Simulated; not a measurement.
# Energy along a hop: V_P in P₄Ru

A P vacancy in P₄Ru (P2₁/c), in a supercell of 40 atoms with charge +1. A path for a P atom between two relaxed sites was found by the nudged elastic band method with five images, the highest of which climbs to the saddle (PBEsol). Points are images; the line only guides the eye.

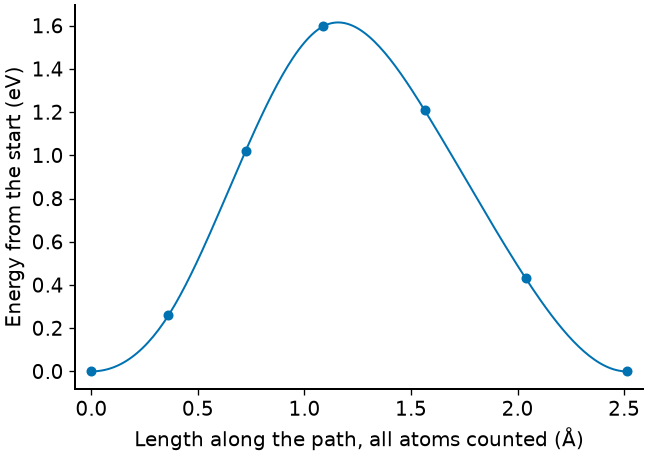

The barrier is 1.60 eV, the same both ways to within 0.01 eV. At the highest image the moving P atom is 2.35 Å from its nearest neighbour, a P atom, against 2.18 Å at the start. With an assumed attempt frequency of 10¹³ per second, that means about 880 hops per second at 800 K. Charged cells stand in a uniform background. The host's structure is taken as given; whether P₄Ru has it at room conditions isn't tested.

Unless a measurement is named, the values are calculated.

The run (nudged elastic band, PBEsol, P31Ru8, 39 atoms, charge +1, k-mesh 1×1×1, cutoff 420 eV) took 4.1 min on 4 threads of AMD EPYC 7R43 (Zen 3), shared host.
